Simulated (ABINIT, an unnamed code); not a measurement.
# TaC: heat capacity C_V against temperature, fitted and tested on a withheld row

The database entry behind the starting cell differs from later determinations by our own check (0.1 to 0.3 % short, probably kX units), so it need not match the best structure at ambient conditions.

System: TaC, 1 Ta and 1 C in the cell, space group Fm-3m. Cell as run: a = 3.164, b = 3.164, c = 3.164 Å, angles 60.0, 60.0, 60.0°, 2 atoms.

Method: DFT PBE, scalar-relativistic, plane waves, PseudoDojo norm-conserving pseudopotentials (ABINIT 10.8.3). Settings shared by all rows: cutoff 37 Ha, 12×12×12 k-mesh, nonlocal form Legendre, Gaussian occupations, smearing width 0.01 Ha, 4×4×4 q-mesh, DOS mesh 17×17×17. The electron-phonon coupling of TaC (Fm-3m) is intermediate, λ = 0.86 with ω_log = 243 K, which gives an estimated Tc of 11 K at μ* = 0.13; the meshes were not tested. λ is 0.86 by tetrahedra on the dense mesh and 0.79 by the unnamed code's sums without a broadening; neither is converged in the meshes. These are harmonic frequencies at zero temperature: anharmonic shifts and linewidths and thermal expansion are left out. Spin-orbit coupling is left out, which can matter for the heavy elements here. The cutoff lies under the value recommended for these files.

Harmonic thermodynamic functions per atom, summed over the density of states scaled to three modes an atom; melting is ignored.

Computed values, one withheld:

| temperature (K) | heat capacity C_V (J/mol-atom/K) |
| --- | --- |
| 0 | 0.00 |
| 50 | 4.41 |
| 100 | 9.49 |
| 200 | 14.79 |
| 300 | 18.61 |
| 400 | 20.83 |
| 500 | 22.12 |
| 600 | 22.90 |
| 700 | ? |
| 800 | 23.74 |
| 900 | 23.99 |
| 1000 | 24.16 |

What heat capacity C_V should the row at temperature = 700 K hold? Fit a suitable law to the other rows.

**Law.** At high temperature the harmonic heat capacity approaches 3R as C_V = 3R (1 − Θ²/20T²), a straight line in 1/T², with Θ the second-moment Debye temperature. Only rows above 0.85 × 3R are used. In symbols, C_V = c0 + c1 (10⁴/T²), with heat capacity C_V in J/mol-atom/K.

**Fit.** Least squares on 5 rows: the means are 0.0211498 for 10⁴/T² and 23.382 for the value; the sums about the means are Sxx = 6.3161e-4 and Sxy = -0.0429889. So c1 = Sxy/Sxx = -68.0622 and c0 = 23.382 − c1 × 0.0211498 = 24.8215.

| temperature (K) | 10⁴/T² | computed | fit | computed − fit |
| --- | --- | --- | --- | --- |
| 500 | 0.04 | 22.12 | 22.099 | 0.021 |
| 600 | 0.027778 | 22.90 | 22.931 | -0.031 |
| 800 | 0.015625 | 23.74 | 23.758 | -0.018 |
| 900 | 0.012346 | 23.99 | 23.981 | 0.009 |
| 1000 | 0.01 | 24.16 | 24.141 | 0.019 |

The intercept, 24.82, stands against 3R = 24.94 J/(mol K). From the slope, Θ = √(−20 × 10⁴ c1 / c0) = 741 K. The 1/T⁴ term that the line leaves out flattens the slope, so this Θ is somewhat low.

**Prediction.** At temperature = 700 K, 10⁴/T² = 0.020408, so the law predicts 23.432 J/mol-atom/K. The computed value is 23.40 J/mol-atom/K, 0.032 below the prediction (0.1 % of it). The row lies between fitted rows, so this is an interpolation. The miss is 1.6 times the rms residual of the fit, 0.021.

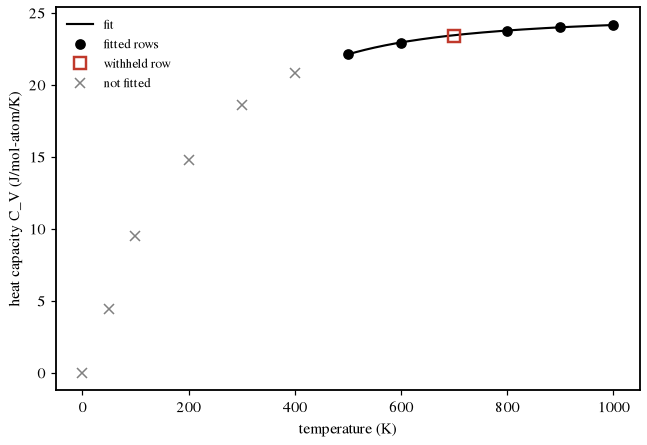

The rows, the fitted law and the withheld row.

Measured cost of this study's runs, whether or not they are used above (ABINIT, PBE, TaC, 2 atoms, k-mesh 12×12×12, cutoff 37 Ha), on shared hosts:

| run | q-mesh | hardware | wall time |
| --- | --- | --- | --- |
| single point | – | 16 MPI ranks of Arm Neoverse V2 | 6.8 s |
| phonons by linear response | 4×4×4 | 16 MPI ranks of Arm Neoverse V2 | 32 min |
| phonon density of states | 4×4×4 | 1 thread of Arm Neoverse V2 | 0.96 s |

Each time is that of one step. Some steps read the files of earlier runs, which need not all be listed here.

[Hosts, paths, dates, database ids (printed as entryN), source tags and the programs' standing remarks are cut or masked in the printed files.]
